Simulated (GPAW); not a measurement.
# Cost against accuracy in the optics of GaAs, part 2 of 2

How far do the settings move the optical read-outs of GaAs?

GPAW 26.7.0; DFT, PBE, plane-wave PAW (GPAW data sets), scalar-relativistic, RPA, optical limit.

So far. Step 7 (Scissors of 1.2 eV): ε∞ goes from 16.2 to 10.8, at about the same cost with the bands' step included (this step alone took 4.5 s, against 4.1 s).

### 8. Scissors of 1.6 eV (continued)

The Im ε has structure finer than the step of the table below, so its rows give means over 1 eV, whole bins alone (the curve runs from 0 to 14.0 eV). Peaks (eV: height): base run 0.6: 7.84, 2.2: 16.3, 4.2: 24.3, 5.0: 16.9; scissors of 1.6 eV 2.2: 7.86, 3.8: 16.3, 5.8: 24.4, 6.6: 17.0.

The runs together. Table of Im ε by photon energy; means over each step:

```csv
photon energy (eV),base run,scissors of 1.6 eV
1,3.20,0.239
2,8.68,3.22
3,10.3,3.40
4,16.4,10.6
5,12.1,11.5
6,6.38,16.1
7,4.40,10.8
8,2.38,5.29
9,1.94,3.50
10,1.39,2.21
11,1.07,1.85
12,0.728,1.26
13,0.515,0.942
```

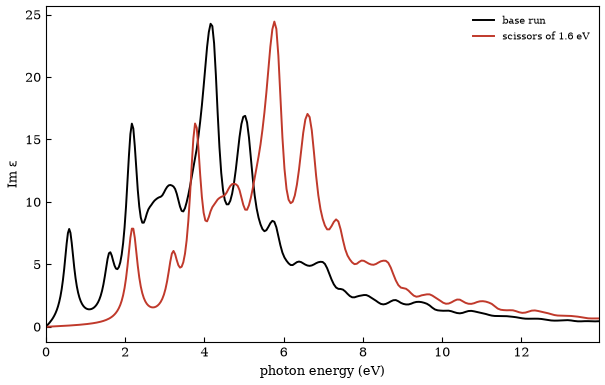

Im ε against photon energy.

ε∞ goes from 16.2 to 9.94, at about the same cost with the bands' step included (this step alone took 4.1 s, against 4.1 s).

### 9. Scissors of 2 eV

The input, df.py:

```python
from gpaw.response.df import DielectricFunction

df = DielectricFunction('full.gpw', frequencies={'type': 'nonlinear', 'domega0': 0.03, 'omega2': 8},
                        ecut=50,
                        eta=0.15,
                        nbands=27,
                        eshift=2.0,
                        txt='df.txt')
for direction in ['x']:
    df.get_dielectric_function(xc='RPA', direction=direction, filename=f'df_{direction}.csv')
```

Run with:

```
OMP_NUM_THREADS=1 python df.py
```

Numbers of over 12 decimals in the logs are rounded to 6 here.

The program printed:

```text
Using integrator: PointIntegrator
NonLinearFrequencyDescriptor(from 0.000 to 46.201 eV, 455 points)
Nonperiodic BCs:  [False False False]
Using integrator: PointIntegrator
NonLinearFrequencyDescriptor(from 0.000 to 46.201 eV, 455 points)
Nonperiodic BCs:  [False False False]

Calculating chi0 body with:
    Ground state adapter containing:
    Number of spins: 1
    Number of kpoints: 1331
    Number of irreducible kpoints: 56
    Number of completely occupied states: 4
    Number of partially occupied states: 4

    Linear response parametrization:
    q_c: [0.0, 0.0, 0.0]
[...]
Calculating chi0 optical extensions with:
    Ground state adapter containing:
    Number of spins: 1
    Number of kpoints: 1331
    Number of irreducible kpoints: 56
    Number of completely occupied states: 4
    Number of partially occupied states: 4

    Linear response parametrization:
    Number of frequency points: 455
    Planewave cutoff: 50.0
    Number of bands: 27
    Number of planewaves: 27
    Broadening (eta): 0.15
Integrating chi0 head and wings.

Symmetries of q_c:
    Direct symmetries (Uq -> q): 24
    Indirect symmetries (TUq -> q): 24
In total 48 allowed symmetries.

56 groups of equivalent kpoints. 95.792637% reduction.

Integral kind: spectral function wings
```

It took 4 s on 1 thread of Intel Xeon Platinum 8488C (Sapphire Rapids), shared host; peak memory 0.22 GiB.

Numbers from this step:

| Item | Value |
| --- | --- |
| electronic dielectric constant ε∞, mean over x, y and z (by symmetry where fewer were run) | 9.233 |
| main peak of Im epsilon, first axis | 6.167 eV |

The Im ε has structure finer than the step of the table below, so its rows give means over 0.5 eV, whole bins alone (the curve runs from 0 to 14.0 eV). Peaks (eV: height): base run 0.59: 7.84, 2.17: 16.3, 4.16: 24.3, 5.03: 16.9; scissors of 2 eV 2.59: 8.06, 4.16: 16.1, 6.18: 24.5, 6.99: 17.0.

The runs together. Im ε against photon energy; means over each step:

```csv
photon energy (eV),base run,scissors of 2 eV
0.5,4.67,0.0595
1.0,1.87,0.137
1.5,4.00,0.279
2.0,9.69,0.779
2.5,9.75,4.95
3.0,10.8,2.06
3.5,10.5,4.12
4.0,19.5,9.80
4.5,12.8,9.88
5.0,14.6,10.9
5.5,8.49,10.7
6.0,6.15,19.6
6.5,5.04,13.0
7.0,4.77,14.8
7.5,2.88,8.63
8.0,2.45,6.28
8.5,1.96,5.14
9.0,1.93,4.88
9.5,1.88,2.96
10.0,1.32,2.52
10.5,1.17,2.02
11.0,1.10,1.99
11.5,0.858,1.94
12.0,0.709,1.37
12.5,0.608,1.21
13.0,0.513,1.14
13.5,0.456,0.892
```

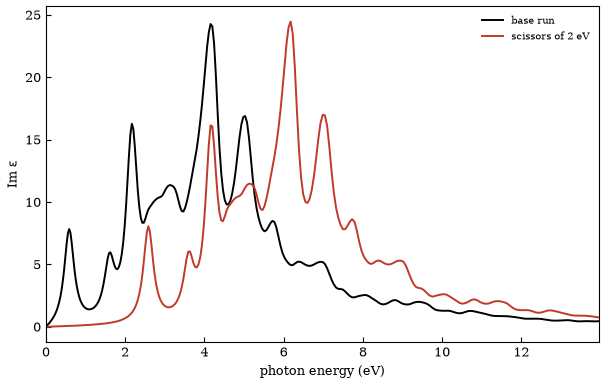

Im ε, plotted against photon energy.

ε∞ goes from 16.2 to 9.23, at about the same cost with the bands' step included (this step alone took 4 s, against 4.1 s).

### 10. Cost and result

Times include the step that made the bands; memory is that of the last step alone.

Times are for 1 thread of Intel Xeon Platinum 8488C (Sapphire Rapids), shared host. Results by setting:

```csv
no.,run,"electronic dielectric constant ε∞, mean over x, y and z (by symmetry where fewer were run)",time,memory (GiB)
1,"dielectric function, RPA",16.19,31 s,0.22
2,scissors of 0.4 eV,13.55,31 s,0.22
3,scissors of 0.8 eV,11.95,32 s,0.22
4,scissors of 1.2 eV,10.82,32 s,0.22
5,scissors of 1.6 eV,9.941,31 s,0.22
6,scissors of 2 eV,9.233,31 s,0.22
```

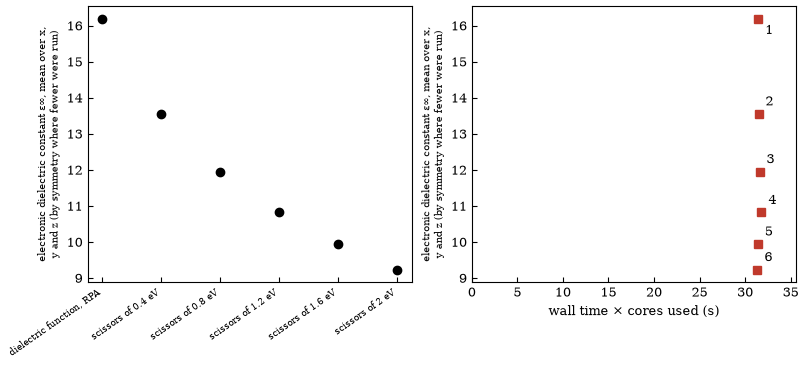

The series as plots; the last panel sets the first result against cost, with the runs numbered as in the table.

### 11. Results

| Quantity | Value |
| --- | --- |
| electronic dielectric constant ε∞, mean over x, y and z (by symmetry where fewer were run) (RPA) | 16.2 |

What this shows: ε∞ moves most in “scissors of 2 eV” (-43 %), “scissors of 1.6 eV” (-39 %) and “scissors of 1.2 eV” (-33 %). On the mesh the gap is 0.59 eV and the least direct gap 0.59 eV. Across the runs of step 10 the electronic dielectric constant ε∞, mean over x, y and z (by symmetry where fewer were run) runs from 9.23 (scissors of 2 eV) to 16.2 (dielectric function, RPA). Excitons and phonon-assisted transitions are missing; PBE gaps are as a rule too small, which pulls the onset down and ε∞ up. In the base run the sum runs over mesh points 0.17 Å⁻¹ apart with no interpolation, so peaks are partly noise of the mesh; over so small a direct gap single mesh points weigh heavily, so ε∞, n and their changes from run to run can be far off.

[Machine, clock and banner lines and Python warnings are left out of the logs.]

[Logs are printed without paths, hosts, clocks, repeated set-up lines and the standing remarks that a program may print on its own settings, such as how far it seeks lower states.]

[Hosts, paths, dates, database ids (printed as entryN), source tags and the programs' standing remarks are cut or masked in the printed files.]
